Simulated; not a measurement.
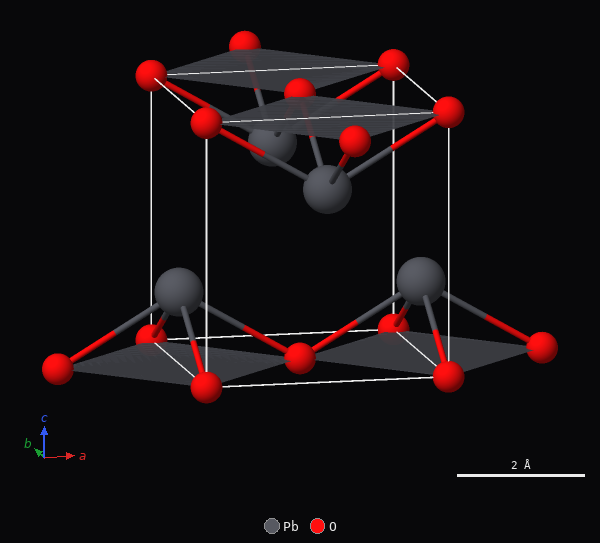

The structure (polyhedral view of the cell of the calculation, seen slightly off an axis; polyhedra are completed across the faces of the cell). An atom can appear more than once, as a periodic image.

## Single-point calculation of PbO

System: PbO (P4/nmm, 4 atoms in the cell).
Method: DFT, r2SCAN, PAW with the program's default frozen-core files, scalar-relativistic; levels at fixed fractional wave vectors of a strained or displaced cell, no spin polarisation.

The structure derives from an entry of the Crystallography Open Database. It belongs to a series of runs on one base structure; here: under 10 GPa.

## Input
```yaml
crystal:
  lattice:
    - [3.93959214651, 0.0, 0.0]
    - [0.0, 3.93959214651, 0.0]
    - [0.0, 0.0, 4.27810993913]
  atoms:
    - { symbol: Pb, position: [0.0, 0.5, 0.271371982297] }
    - { symbol: Pb, position: [0.5, 0.0, 0.728628017703] }
    - { symbol: O, position: [0.0, 0.0, 0.0] }
    - { symbol: O, position: [0.5, 0.5, 0.0] }
kpoints:
  mp_grid: { grid: [6, 6, 4] }
scf:
  occupations: { method: fixed }
  convergence: { dr2_threshold: 1.0e-10 }
hamiltonian:
  xc: r2scan
  pseudopotentials: { kind: paw }
output:
  forces: true
  stress: true
  eigenstates:
    kpoints:
      - [0.0, 0.0, 0.0]
      - [0.5, 0.5, 0.0]
      - [0.0, 0.0, -0.382700427]
      - [0.0, 0.0, -0.5]
      - [-0.5, -0.5, -0.5]
      - [0.0, -0.5, -0.5]
      - [-0.5, 0.0, -0.5]
      - [0.0, -0.5, 0.0]
      - [-0.5, 0.0, 0.0]
  eigenvalues: true
```

Machine: 1 thread of Intel Xeon (Sapphire Rapids), 64 GiB of memory available, shared host.

Launched with:
```bash
dft run input.yaml --threads 1 --pin off --max-ram 3072MiB --backend cpu --events-out ev --progress --plain --runs-dir out
```

## The program's output
```
Engine: dft, x86_64-unknown-linux-gnu
Pseudopotentials: kind: paw
Pseudopotential: Pb, paw, valence charge 14, recommended cutoff 500 eV (meta_gga), Pb.paw
Pseudopotential: O, paw, valence charge 6, recommended cutoff 500 eV (meta_gga), O.paw
Functional definition: r2SCAN
  parameter k0 = 0.174
  parameter k1 = 0.065
  parameter a1 = 4.9479
  exchange = r2scan_x(k0 = k0, k1 = k1, a1 = a1)
  correlation = r2scan_c
Crystal: 4 atoms, lattice volume = 66.398 Å³
Basis set: ecut = 500 eV, 1695 PW (Γ), exchange–correlation on 120×120×128 points (64 copies of the dense FFT grid, shifted against one another)
Bands: 24, of which v1, the nominal top of the filled ones, is band 20 counted from 1 (19 counted from 0)
Symmetry: 16 space group operations
Space group: P4/nmm (ITA 129), of the structure as read, at distance tolerance 4.0e-5 Å
k-points: 30 of 144
Non-local potential: Pb, projectors of the file, l = 0: 2, l = 1: 2, l = 2: 2, l = 3: 2
Non-local potential: O, projectors of the file, l = 0: 2, l = 1: 2, l = 2: 1
PAW form: soft (Blöchl's): semilocal exchange-correlation on the pseudo side does not see the compensation charge
PAW frozen core: Pb, regenerated for the run's functional (the file was generated under x = pbe(κ = 0.804, μ = 0.2195149727645171), c = pbe(β = 0.06672455060314922))
PAW frozen core: O, regenerated for the run's functional (the file was generated under x = pbe(κ = 0.804, μ = 0.2195149727645171), c = pbe(β = 0.06672455060314922))
PAW one-centre angular grid: Pb, 590 points (default); XC on 160 Gauss nodes
PAW one-centre angular grid: O, 302 points (default); XC on 160 Gauss nodes
Initial density: superposition of atomic densities (neutral atoms: chi_scale 0, normalization atom), corrected by the library's trained network
Initial wavefunctions: pseudopotential atomic-orbital guess
Functional: x = r2scan, c = r2scan; τ floored in thin density (d = 2e-4 eV/Å³)
SCF iter   1: F=—  HF=-24978.194882 eV  |F-HF|=—  |Δ(HF+E_count)|=         —  Δρ=9.52e-3  dr2=5.14e-2  dr2_τ=1.10e-1  ethr=1.77e-3  ⟨swp⟩=5.0  Hψ=2778  notcnv=0  defer=55
preconditioner: auto → Resta (q_TF=auto, 2.507 Å⁻¹)  ε∞=4.0  [insulator: Δε(μ)=1.051 eV  Ē_g=16.690 eV  n_scr=18 (ndim 8)  ℏωp=28.8 eV  f_vac=0.000  ε∞_Penn≈4.0]
SCF iter   2: F=—  HF=-24978.269183 eV  |F-HF|=—  |Δ(HF+E_count)|=   7.43e-2  Δρ=5.08e-3  dr2=1.08e-2  dr2_τ=8.90e-4  ethr=1.29e-4  ⟨swp⟩=2.5  Hψ=1650  notcnv=0  defer=57
SCF iter   3: F=—  HF=-24978.268873 eV  |F-HF|=—  |Δ(HF+E_count)|=   3.10e-4  Δρ=1.11e-3  dr2=4.73e-4  dr2_τ=6.90e-5  ethr=2.70e-5  ⟨swp⟩=2.1  Hψ=1269  notcnv=0  defer=58
SCF iter   4: F=—  HF=-24978.269082 eV  |F-HF|=—  |Δ(HF+E_count)|=   2.09e-4  Δρ=3.08e-4  dr2=3.10e-5  dr2_τ=5.85e-6  ethr=1.18e-6  ⟨swp⟩=2.6  Hψ=1252  notcnv=0  defer=57
SCF iter   5: F=—  HF=-24978.269111 eV  |F-HF|=—  |Δ(HF+E_count)|=   2.93e-5  Δρ=9.85e-5  dr2=6.49e-6  dr2_τ=4.47e-7  ethr=7.76e-8  ⟨swp⟩=2.1  Hψ=1030  notcnv=0  defer=53
SCF iter   6: F=—  HF=-24978.269114 eV  |F-HF|=—  |Δ(HF+E_count)|=   2.79e-6  Δρ=4.51e-5  dr2=1.44e-6  dr2_τ=1.01e-7  ethr=1.62e-8  ⟨swp⟩=2.0  Hψ=1320  notcnv=0  defer=50
SCF iter   7: F=—  HF=-24978.269111 eV  |F-HF|=—  |Δ(HF+E_count)|=   2.41e-6  Δρ=1.52e-5  dr2=1.69e-7  dr2_τ=3.03e-9  ethr=3.59e-9  ⟨swp⟩=2.0  Hψ=878  notcnv=0  defer=47
SCF iter   8: F=—  HF=-24978.269111 eV  |F-HF|=—  |Δ(HF+E_count)|=   2.14e-8  Δρ=2.21e-6  dr2=3.52e-9  dr2_τ=1.19e-10  ethr=4.23e-10  ⟨swp⟩=2.1  Hψ=979  notcnv=0  defer=46
SCF iter   9: F=-24978.269111 eV  HF=-24978.269111 eV  |F-HF|=1.09e-11  |Δ(HF+E_count)|=  1.64e-10  Δρ=3.48e-7  dr2=9.95e-11  dr2_τ=6.67e-12  ethr=1.00e-12  ⟨swp⟩=7.3  Hψ=4727  notcnv=0
SCF 1 converged in 9 iterations: F = -24978.269111 eV  dr2 = 9.95e-11
  greatest PAW one-centre occupation: 0.982 electrons in one spin orbital (limit 2), on the Pb atom at site 1 (counted from 0), in its partial waves of l = 2
NSCF: frozen V_eff on 9 k-points
SCF converged after 9 iterations
Free energy (F): -24978.269111 eV
Harris-Foulkes:  -24978.269111 eV  (|F-HF|=1.09e-11)
Internal energy: -24978.269111 eV  (E = F + TS)
E sigma→0 (E₀):  -24978.269111 eV
Fermi energy:    10.759137 eV
--- Per-component energies (eV) ---
  E_band       = -34.216877
  E_kinetic    = 935.298304
  E_local      = -2556.111626  (includes V_loc(G=0)·N_el)
  E_nonlocal   = 799.718067
  E_hartree    = 1010.200222
  E_xc         = -564.707981
  E_vxc        = -502.757273  (∫ρ·V_xc dr)
  E_paw        = -21190.546010  (= ΣΔE_a)
  E_vpaw       = -764.979274  (= ΣTr[D̂ρ^β])
  E_aug_tail   = 0.002063  (compensation charges beyond the density's cutoff)
  E_vtau       = 34.212030  (kinetic-family band-sum trace: ∫τ·v_τ [+ j·A + Jᵃ·Aᵃ] dr)
  E_ewald      = -3413.989272
  E_core_change = 1.867123  (= ΣΔE_core)
  E_smearing   = -0.000000  (= −TS)
  E_closure    = -0.000000  (closes the sum)
  Σ components = -24978.269111   (vs F -24978.269111, Δ=0.00e0)
--- Forces (eV/Å), atoms counted from 1 ---
  atom   1  Pb     0.00000000     0.00000000    -0.00104763
  atom   2  Pb     0.00000000     0.00000000     0.00104763
  atom   3  O      0.00000000     0.00000000     0.00000000
  atom   4  O      0.00000000     0.00000000    -0.00000000
  max |Σ_I F_I| component: 1.67e-16 eV/Å
--- Stress (GPa, compression-positive) ---
       10.026593       0.000000       0.000000
        0.000000      10.026593       0.000000
        0.000000       0.000000       9.962610
  P = ⅓ Tr σ = 10.0053 GPa (100.053 kbar)
--- Band table (eV; the first three rows and the last of 30) ---
  k-point 0: bands = ["-9.0128", "-8.3144", "-5.8786", "-5.8786", "-5.8245", "-5.7278", "-5.6832", "-5.5261", "-5.5083", "-5.5083", "-5.4633", "-4.2625", "3.2769", "4.1491", "5.9456", "5.9456", "8.8508", "8.8508", "8.8905", "10.6878", "14.8323", "16.5821", "16.5821", "18.4871"]
  k-point 1: bands = ["-8.9636", "-8.2777", "-5.8361", "-5.8361", "-5.7619", "-5.7550", "-5.6964", "-5.5755", "-5.5755", "-5.5398", "-5.4952", "-4.2301", "1.8073", "6.1362", "6.1803", "6.1803", "8.8285", "8.8509", "8.8509", "10.6824", "13.8227", "15.3065", "15.3065", "16.3304"]
  k-point 2: bands = ["-8.9134", "-8.2394", "-5.8396", "-5.7246", "-5.7246", "-5.7115", "-5.7115", "-5.6484", "-5.6322", "-5.6041", "-5.5436", "-4.2003", "1.1009", "6.4433", "6.4433", "7.7514", "8.7690", "8.8375", "8.8375", "10.1846", "13.4235", "14.4359", "14.4359", "14.6136"]
  k-point 29: bands = ["-8.4939", "-8.4939", "-5.7184", "-5.7184", "-5.6886", "-5.6886", "-5.6102", "-5.6102", "-5.5670", "-5.5670", "-4.6502", "-4.6502", "2.3819", "2.3819", "6.1970", "6.1970", "7.9737", "7.9737", "9.5314", "9.5314", "14.8654", "14.8654", "17.5910", "17.5910"]
```

## Key numbers

```csv
quantity,value
outcome,converged
space group (tolerance 0.01 Å),P4/nmm (129)
electrons treated,40
free energy,−24978.2691 eV
Fermi energy,10.759 eV
gap on the k-point mesh,1.05 eV
pressure,10.01 GPa
largest force (length of the vector),0.001 eV/Å
wall time,6.1 s
peak memory,0.52 GiB
```

## Remarks

Spin–orbit coupling is left out, which matters for Pb. The cell is under a pressure of 10.0 GPa at this level, so it is not at its equilibrium volume.
